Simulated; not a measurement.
The input:

```
crystal:
  lattice:
    - [-2.5125529216, 2.5125529216, 4.7788358129]
    - [2.5125529216, -2.5125529216, 4.7788358129]
    - [2.5125529216, 2.5125529216, -4.7788358129]
  atoms:
    - { symbol: As, position: [0.6287263989, 0.6287263989, 0.0] }
    - { symbol: As, position: [0.5, 0.0, 0.5] }
    - { symbol: As, position: [0.0, 0.5, 0.5] }
    - { symbol: As, position: [0.3712736011, 0.3712736011, 0.0] }
    - { symbol: S, position: [0.0, 0.0, 0.0] }
basis:
  ecutwfc: 420
kpoints:
  mp_grid: { grid: [10, 10, 10] }
  band_path:
    path:
      - [[0.0, 0.0, 0.0], [0.0, 0.0, 0.5], [0.25, 0.25, 0.25], [0.0, 0.5, 0.0], [0.0, 0.0, 0.0], [0.5, 0.5, -0.5], [0.31910767, 0.68089233, -0.31910767]]
      - [[-0.31910767, 0.31910767, 0.31910767], [0.0, 0.0, 0.0]]
      - [[0.0, 0.0, 0.5], [-0.13821533, 0.13821533, 0.5]]
      - [[0.5, 0.5, -0.13821533], [0.5, 0.5, -0.5]]
    npoints: 14
hamiltonian:
  xc: pbe
scf:
  occupations: { method: gaussian, width: 0.1 }
  n_extra_bands: 12
output:
  forces: true
  stress: true
  eigenvalues: true
  populations: true
  dos: { projected: true, de: 0.02, nscf_kmesh: { grid: [12, 12, 12] } }
  bader: true
  write_density: true
  write_potential: true
  elf: true
  volumetric_format: npy
```

Run as:
```bash
dft run input.yaml --threads 1 --pin off --max-ram 2560MiB --backend cpu --events-out ev --progress --plain --runs-dir out
```

Predict the main features of the band structure and density of states. The path is Γ–X–P–N–Γ–M–S|S0–Γ|X–R|G–M.

A metal: 2 bands cross the Fermi level along this path. The last band that the electron count would fill rises to 0.30 eV above the Fermi level at M, leaving holes there, and the next band dips to 0.76 eV below it at Γ, holding electrons: an overlap of 1.06 eV. At Γ the nearest levels lie 0.76 eV below and 1.73 eV above the Fermi level. The density of states at the Fermi level isn't well fixed here: it changes fast, and within 0.3 eV it runs from 0.77 to 4.6 per eV and cell.

The structure is an invented one, so it need not be a known or stable phase.

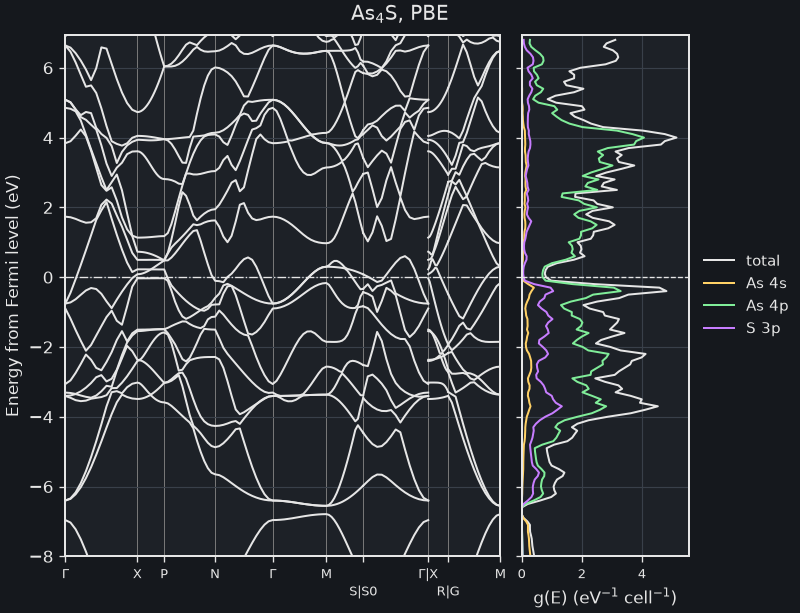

Band structure and density of states. Energies are counted from the Fermi level. The partial curves are projected on Löwdin-orthogonalised atomic shells.

Timing: the PBE single point behind this (5 atoms in its input) took 2.2 min of wall time on one thread of Intel Xeon at 2.7 GHz, with a peak memory of 0.83 GiB. The host was shared, so the time is rough. The program was a development build.
